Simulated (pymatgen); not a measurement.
# Two forms of LiHF₂ told apart by their powder lines

LiHF₂ is shown here in two structures: trigonal R3̄m with a = 2.934 Å and c = 13.100 Å, and monoclinic C2/m with a = 5.095 Å, b = 3.070 Å, c = 4.903 Å and β = 121.0°; both cells were computed by DFT. Both patterns are computed, not measured: kinematic X-ray intensities for Cu Kα radiation (1.5418 Å) from 10° to 90°, with B factors of 1.6 to 1.8 Å² and neutral spherical atoms. Lines under 2 % of the strongest are left out.

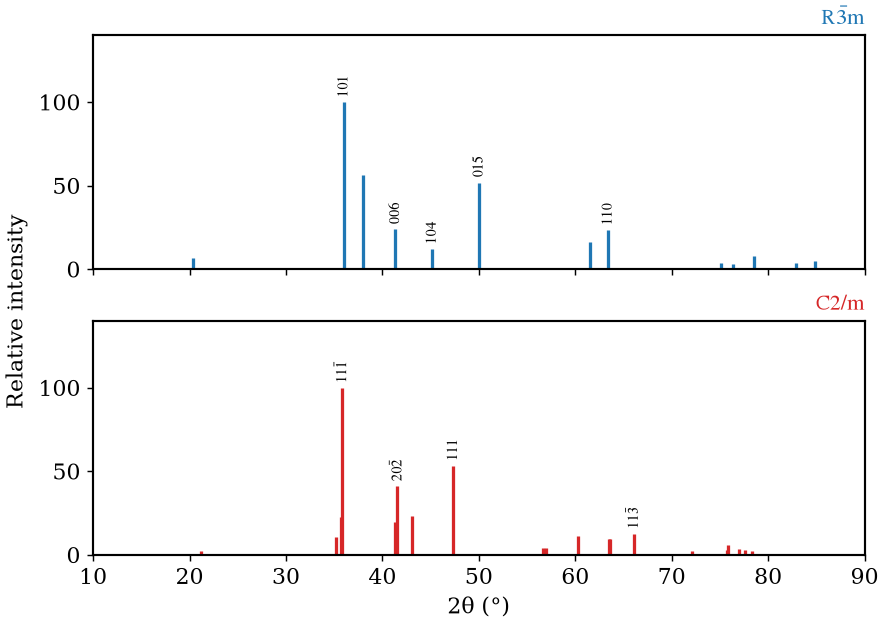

A line at 37.98° (56 %) points to R3̄m: C2/m has none within 0.6° of it. A line at 47.36° (53 %) points to C2/m: R3̄m has none within 0.6° of it. Both take about 8.1 Å³ an atom, so the density would hardly tell them apart. The simulation doesn't tell which of the two is stable.

Wall times of the underlying runs (pymatgen, X-ray powder pattern, LiHF2): 2 runs, 1.8 s each, on 1 thread of Arm Neoverse V2, shared host.
